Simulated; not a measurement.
# Free energy of Au against volume

Gold (Au), cubic, space group Fm3̄m (No. 225). Phonons at six volumes (LDA) give the vibrational free energy that is added to the static energy. Triangles mark the minima; the curves are shifted so that they don't overlap.

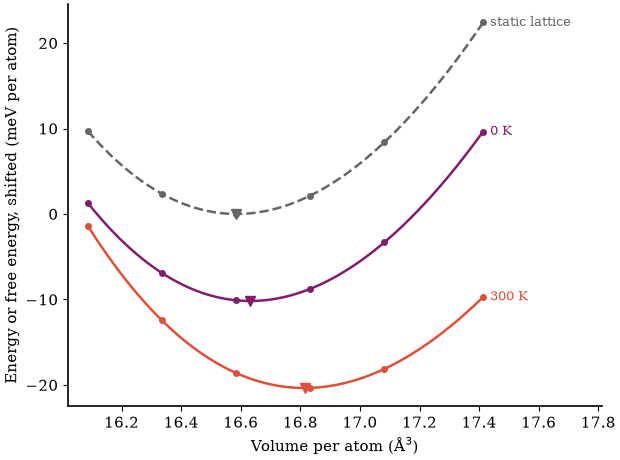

Zero-point vibrations alone move the best volume from 16.59 to 16.63 Å³ per atom, by 0.28 %. At 300 K the minimum lies at 16.81 Å³, 1.1 % above that at 0 K. Where phonons soften on expansion, a larger volume gains entropy, and with temperature that outweighs the elastic cost.

Unless a measurement is named, the values are calculated.

Run time: 80 s on 8 threads of Arm Neoverse V2, shared host (DFPT phonons, LDA, Au, 1 atom, k-mesh 20×20×20, cutoff 420 eV, q-mesh 4×4×4).
